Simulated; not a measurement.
WS2: single-point calculation

The run: single-point calculation of WS2 (P6₃/mmc, 6 atoms in the cell). Method and program: DFT, PBEsol, all-electron LAPW, scalar-relativistic; levels and slopes about the band extrema at the converged density, no spin polarisation.

The structure derives from an entry of the Crystallography Open Database. Figures and captions count atoms from 1; the log counts them from 0 in places.

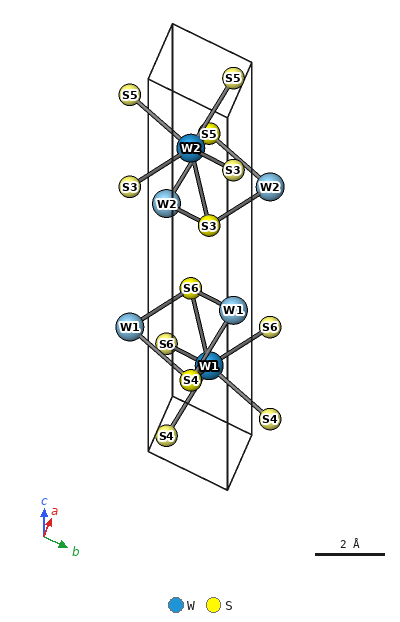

The structure (ball-and-stick view of the cell of the calculation, seen at an oblique angle; neighbours outside the cell are drawn fainter; atoms are numbered from 1 in the order of the input). Near neighbours in the crystal (not all of them lie inside the picture): W has 6 S at 2.40 Å; S has 3 W at 2.40 Å.

**Input**
```yaml
crystal:
  lattice:
    - [3.1461701611, 0.0, 0.0]
    - [-1.57308508055, 2.72466328414, 0.0]
    - [0.0, 0.0, 12.69347341608]
  atoms:
    - { symbol: W, position: [0.333333333333, 0.666666666667, 0.25] }
    - { symbol: W, position: [0.666666666667, 0.333333333333, 0.75] }
    - { symbol: S, position: [0.333333333333, 0.666666666667, 0.626500260663] }
    - { symbol: S, position: [0.666666666667, 0.333333333333, 0.126500260663] }
    - { symbol: S, position: [0.333333333333, 0.666666666667, 0.873499739337] }
    - { symbol: S, position: [0.666666666667, 0.333333333333, 0.373499739337] }
kpoints:
  mp_grid: { grid: [8, 8, 2] }
scf:
  occupations: { method: fixed }
hamiltonian:
  xc: pbesol
  pseudopotentials: { kind: all_electron, lapw: { basis_error: 0.001 } }
output:
  eigenstates:
    kpoints:
      - [0.173716543, 0.173716519, -2.0e-09]
      - [0.176220186, 0.172464697, -2.0e-09]
      - [0.178723828, 0.171212876, -2.0e-09]
      - [0.183731114, 0.168709233, -2.0e-09]
      - [0.1712129, 0.17496834, -2.0e-09]
      - [0.168709258, 0.176220161, -2.0e-09]
      - [0.163701972, 0.178723804, -2.0e-09]
      - [0.173716543, 0.175884737, -2.0e-09]
      - [0.173716543, 0.178052955, -2.0e-09]
      - [0.173716543, 0.182389391, -2.0e-09]
      - [0.173716543, 0.171548301, -2.0e-09]
      - [0.173716543, 0.169380083, -2.0e-09]
      - [0.173716543, 0.165043646, -2.0e-09]
      - [0.173716543, 0.173716519, 0.010101144]
      - [0.173716543, 0.173716519, 0.020202289]
      - [0.173716543, 0.173716519, 0.040404579]
      - [0.173716543, 0.173716519, -0.010101147]
      - [0.173716543, 0.173716519, -0.020202292]
      - [0.173716543, 0.173716519, -0.040404582]
      - [0.175486886, 0.174364509, -2.0e-09]
      - [0.177257228, 0.1750125, -2.0e-09]
      - [0.180797914, 0.17630848, -2.0e-09]
      - [0.1719462, 0.173068528, -2.0e-09]
      - [0.170175857, 0.172420538, -2.0e-09]
      - [0.166635172, 0.171124557, -2.0e-09]
      - [0.175486886, 0.171298186, -2.0e-09]
      - [0.177257228, 0.168879853, -2.0e-09]
      - [0.180797914, 0.164043186, -2.0e-09]
      - [0.1719462, 0.176134852, -2.0e-09]
      - [0.170175857, 0.178553185, -2.0e-09]
      - [0.166635172, 0.183389851, -2.0e-09]
      - [0.175486886, 0.172831347, 0.007142587]
      - [0.177257228, 0.171946176, 0.014285175]
      - [0.180797914, 0.170175833, 0.028570351]
      - [0.1719462, 0.17460169, -0.00714259]
      - [0.170175857, 0.175486862, -0.014285178]
      - [0.166635172, 0.177257204, -0.028570355]
      - [0.173716543, 0.175249681, 0.007142587]
      - [0.173716543, 0.176782842, 0.014285175]
      - [0.173716543, 0.179849166, 0.028570351]
      - [0.173716543, 0.172183357, -0.00714259]
      - [0.173716543, 0.170650195, -0.014285178]
      - [0.173716543, 0.167583872, -0.028570355]
      - [0.333333333, 0.333333333, 0.0]
      - [0.335836976, 0.332081512, 0.0]
      - [0.338340619, 0.330829691, 0.0]
      - [0.343347904, 0.328326048, 0.0]
      - [0.330829691, 0.334585155, 0.0]
      - [0.328326048, 0.335836976, 0.0]
      - [0.323318763, 0.338340619, 0.0]
      - [0.333333333, 0.335501551, 0.0]
      - [0.333333333, 0.33766977, 0.0]
      - [0.333333333, 0.342006206, 0.0]
      - [0.333333333, 0.331165115, 0.0]
      - [0.333333333, 0.328996897, 0.0]
      - [0.333333333, 0.324660461, 0.0]
      - [0.333333333, 0.333333333, 0.010101145]
      - [0.333333333, 0.333333333, 0.02020229]
      - [0.333333333, 0.333333333, 0.040404581]
      - [0.333333333, 0.333333333, -0.010101145]
      - [0.333333333, 0.333333333, -0.02020229]
      - [0.333333333, 0.333333333, -0.040404581]
      - [0.335103676, 0.333981324, 0.0]
      - [0.336874019, 0.334629314, 0.0]
      - [0.340414704, 0.335925295, 0.0]
      - [0.331562991, 0.332685343, 0.0]
      - [0.329792648, 0.332037353, 0.0]
      - [0.326251963, 0.330741372, 0.0]
      - [0.335103676, 0.332448162, 0.007142588]
      - [0.336874019, 0.331562991, 0.014285177]
      - [0.340414704, 0.329792648, 0.028570353]
      - [0.331562991, 0.334218505, -0.007142588]
      - [0.329792648, 0.335103676, -0.014285177]
      - [0.326251963, 0.336874019, -0.028570353]
      - [0.333333333, 0.334866495, 0.007142588]
      - [0.333333333, 0.336399657, 0.014285177]
      - [0.333333333, 0.33946598, 0.028570353]
      - [0.334778812, 0.333862415, 0.005831899]
      - [0.336224291, 0.334391497, 0.011663798]
      - [0.339115248, 0.335449661, 0.023327596]
      - [0.331887855, 0.332804251, -0.005831899]
      - [0.330442376, 0.332275169, -0.011663798]
      - [0.327551418, 0.331217006, -0.023327596]
      - [0.0, 0.0, 0.0]
      - [0.002503643, -0.001251821, 0.0]
      - [0.005007285, -0.002503643, 0.0]
      - [0.010014571, -0.005007285, 0.0]
      - [0.0, 0.002168218, 0.0]
      - [0.0, 0.004336436, 0.0]
      - [0.0, 0.008672873, 0.0]
      - [0.0, 0.0, 0.010101145]
      - [0.0, 0.0, 0.02020229]
      - [0.0, 0.0, 0.040404581]
      - [0.001770343, 0.00064799, 0.0]
      - [0.003540685, 0.001295981, 0.0]
      - [0.007081371, 0.002591962, 0.0]
      - [0.001770343, -0.000885171, 0.007142588]
      - [0.003540685, -0.001770343, 0.014285177]
      - [0.007081371, -0.003540685, 0.028570353]
      - [0.0, 0.001533162, 0.007142588]
      - [0.0, 0.003066324, 0.014285177]
      - [0.0, 0.006132647, 0.028570353]
      - [0.001445479, 0.000529082, 0.005831899]
      - [0.002890958, 0.001058164, 0.011663798]
      - [0.005781915, 0.002116328, 0.023327596]
    de_dk: true
    e_range: [-3, 4.102792293742]
checkpoint:
  read: ck
  post_process_only: true
```

Hardware: 1 thread of Intel Xeon (Sapphire Rapids), 64 GiB of memory available, shared host.

Run as:
```bash
dft run input.yaml --threads 1 --pin off --max-ram 3072MiB --backend cpu --events-out ev --progress --plain --runs-dir out
```

**Log**
```
LAPW: plane waves up to 8.675 Å⁻¹, error target 1.0e-3 eV per atom; small_component_spin mean_spin; S in spheres of 1.030 Å, 14 of its electrons in bands, Dirac shells []; W in spheres of 1.369 Å, 44 of its electrons in bands, Dirac shells [] (how accurate: hamiltonian.pseudopotentials.lapw.basis_error, Limitations)
Engine: dft, x86_64-unknown-linux-gnu
Pseudopotentials: kind: all_electron
Pseudopotential: W, LAPW, valence charge 44, lapw/all_electron/scalar/gaussian/W, Koelling and Harmon's equation, gaussian nucleus
Pseudopotential: S, LAPW, valence charge 14, lapw/all_electron/scalar/gaussian/S, Koelling and Harmon's equation, gaussian nucleus
Functional definition: PBEsol
  exchange = pbesol_x
  correlation = pbesol_c
Crystal: 6 atoms, lattice volume = 108.812 Å³
Basis set: ecut = 286.7328351248898 eV, 1229 PW (Γ), exchange–correlation at level 2
Bands: 87, of which v1, the nominal top of the filled ones, is band 72 counted from 1 (71 counted from 0)
Symmetry: 24 space group operations
Space group: P63/mmc (ITA 194), of the structure as read, at distance tolerance 4.8e-5 Å
k-points: 20 of 128
Non-local potential: W, projectors of the file, none
Non-local potential: S, projectors of the file, none
Initial density: read from a saved state, or passed on in memory by an earlier SCF of this step, an earlier step, the calling program or the single point that the run made first
Stability of the state it starts from, as read at its close in the unpolarized treatment: not read negative (Ritz values of 1 − χ₀K, real part plus size of imaginary part, from 0.92 to 0.93, by its mixing steps under the symmetry group of the SCF that read it)
Initial wavefunctions: plane waves of lowest kinetic energy (no species holds an atomic orbital)
Functional: x = pbesol(κ = 0.804, μ = 0.12345679012345678), c = pbesol(β = 0.046)
NSCF: frozen V_eff on 20 k-points
the basis was enlarged: its passes take 1.1 MiB over the memory plan, 1 of 1 planned eigensolver slots
SCF 1: post-processed at a frozen density
NSCF: frozen V_eff on 105 k-points
post-processed at a frozen density (a non-self-consistent diagonalisation pass)
Frozen density: held to its close (this run's Kohn–Sham map moves it by 0.813 times the closing residual that it is held to, a close tighter than 2.5e-8 e/Å³ being held as that figure; up to 4 times is held)
Free energy (F): -921535.490855 eV
Harris-Foulkes:  -921535.490855 eV  (|F-HF|=5.82e-10)
Internal energy: -921535.490855 eV  (E = F + TS)
E sigma→0 (E₀):  -921535.490855 eV
Fermi energy:    13.658918 eV
--- Per-component energies (eV) ---
  E_band       = -14749.230642
  E_kinetic    = 1026959.153011
  E_xc         = -20131.474379
  E_electrostatic = -1928363.169487  (all electrons and nuclei)
  E_smearing   = -0.000000  (= −TS)
  E_closure    = 0.000000  (closes the sum)
  E_atoms      = -921488.078278  (free atoms, spherical and without spin; not in F)
  Σ components = -921535.490855   (vs F -921535.490855, Δ=0.00e0)
--- Band table (eV; the first three rows and the last of 20) ---
  k-point 0: bands = ["-404.3204", "-404.3204", "-404.3179", "-404.3179", "-404.3179", "-404.3179", "-219.6135", "-219.6135", "-219.6135", "-219.6135", "-219.6031", "-219.6031", "-219.6031", "-219.6031", "-219.5937", "-219.5937", "-191.8543", "-191.8543", "-191.8543", "-191.8543", "-136.9238", "-136.9238", "-136.9238", "-136.9238", "-136.9238", "-136.9238", "-136.9238", "-136.9238", "-136.8814", "-136.8813", "-136.8813", "-136.8813", "-60.7056", "-60.7056", "-25.0276", "-25.0276", "-24.8298", "-24.8298", "-24.8298", "-24.8298", "-14.9815", "-14.9815", "-14.9815", "-14.9815", "-14.9739", "-14.9739", "-14.9601", "-14.9601", "-14.9601", "-14.9601", "-14.9577", "-14.9577", "-14.9536", "-14.9536", "-1.8469", "-1.6890", "-0.2338", "0.0772", "6.1976", "7.0182", "10.0445", "10.2762", "10.2762", "10.2845", "10.2845", "11.5475", "11.5475", "11.5804", "11.5804", "12.0204", "12.5319", "13.6589", "16.1100", "16.1100", "16.1167", "16.1167", "16.2231", "16.2231", "16.3485", "16.3485", "18.4821", "18.7092", "21.6172", "21.6881", "21.9401", "22.8186", "23.4774"]
  k-point 1: bands = ["-404.3204", "-404.3204", "-404.3179", "-404.3179", "-404.3179", "-404.3179", "-219.6135", "-219.6135", "-219.6135", "-219.6135", "-219.6031", "-219.6031", "-219.6031", "-219.6031", "-219.5937", "-219.5937", "-191.8543", "-191.8543", "-191.8543", "-191.8543", "-136.9238", "-136.9238", "-136.9238", "-136.9238", "-136.9238", "-136.9238", "-136.9238", "-136.9238", "-136.8814", "-136.8814", "-136.8813", "-136.8813", "-60.7056", "-60.7056", "-25.0276", "-25.0276", "-24.8298", "-24.8298", "-24.8298", "-24.8298", "-14.9815", "-14.9815", "-14.9815", "-14.9815", "-14.9739", "-14.9739", "-14.9601", "-14.9601", "-14.9601", "-14.9601", "-14.9577", "-14.9577", "-14.9536", "-14.9536", "-1.7739", "-1.7739", "-0.0745", "-0.0745", "6.5623", "6.5623", "10.2803", "10.2803", "10.2803", "10.2803", "10.8471", "10.8471", "11.5639", "11.5639", "11.5639", "11.5639", "13.3307", "13.3307", "16.1086", "16.1086", "16.1086", "16.1086", "16.2903", "16.2903", "16.2903", "16.2903", "18.5995", "18.5995", "21.7539", "21.7539", "22.1615", "22.1615", "23.6297"]
  k-point 2: bands = ["-404.3204", "-404.3204", "-404.3179", "-404.3179", "-404.3179", "-404.3179", "-219.6135", "-219.6135", "-219.6135", "-219.6135", "-219.6031", "-219.6031", "-219.6031", "-219.6031", "-219.5937", "-219.5937", "-191.8543", "-191.8543", "-191.8543", "-191.8543", "-136.9238", "-136.9238", "-136.9238", "-136.9238", "-136.9238", "-136.9238", "-136.9238", "-136.9238", "-136.8814", "-136.8814", "-136.8813", "-136.8813", "-60.7027", "-60.7027", "-25.0172", "-25.0172", "-24.8869", "-24.8869", "-24.8430", "-24.8430", "-14.9817", "-14.9817", "-14.9807", "-14.9807", "-14.9722", "-14.9722", "-14.9612", "-14.9612", "-14.9604", "-14.9604", "-14.9569", "-14.9569", "-14.9556", "-14.9556", "-1.5788", "-1.4211", "-0.1239", "0.1656", "6.5121", "7.3297", "9.6309", "9.6535", "9.6548", "10.5334", "10.5506", "10.6197", "11.1520", "11.1916", "11.5581", "12.3189", "12.5398", "13.2346", "15.6234", "15.9274", "15.9837", "16.0251", "16.0713", "16.1390", "16.5419", "16.6044", "19.5738", "19.8260", "21.8387", "22.3808", "22.6435", "22.7278", "23.1739"]
  k-point 19: bands = ["-404.3204", "-404.3204", "-404.3179", "-404.3179", "-404.3179", "-404.3179", "-219.6135", "-219.6135", "-219.6135", "-219.6135", "-219.6031", "-219.6031", "-219.6031", "-219.6031", "-219.5937", "-219.5937", "-191.8543", "-191.8543", "-191.8543", "-191.8543", "-136.9238", "-136.9238", "-136.9238", "-136.9238", "-136.9238", "-136.9238", "-136.9238", "-136.9238", "-136.8814", "-136.8814", "-136.8813", "-136.8813", "-60.6835", "-60.6835", "-25.1440", "-25.1440", "-25.0360", "-25.0360", "-24.9486", "-24.9486", "-14.9808", "-14.9808", "-14.9773", "-14.9773", "-14.9694", "-14.9694", "-14.9659", "-14.9659", "-14.9636", "-14.9636", "-14.9607", "-14.9607", "-14.9517", "-14.9517", "0.7776", "0.7776", "0.8782", "0.8782", "7.2875", "7.2875", "7.3536", "7.3536", "8.7156", "8.7156", "9.3419", "9.3419", "9.8516", "9.8516", "10.7957", "10.7957", "12.9372", "12.9372", "15.3456", "15.3456", "16.4518", "16.4518", "17.0926", "17.0926", "18.5197", "18.5197", "19.6402", "19.6402", "20.8663", "20.8663", "22.2940", "22.2940", "23.6247"]
```

**Results in brief**

| quantity | value |
| --- | --- |
| outcome | converged |
| space group (tolerance 0.01 Å) | P6₃/mmc (194) |
| electrons in bands (core shells apart) | 144 |
| free energy | −921535.4909 eV |
| Fermi energy | 13.659 eV |
| gap on the k-point mesh | 1.26 eV |
| wall time | 2.5 min |
| peak memory | 0.86 GiB |

**Remarks**

Spin–orbit coupling is left out, which matters for W.
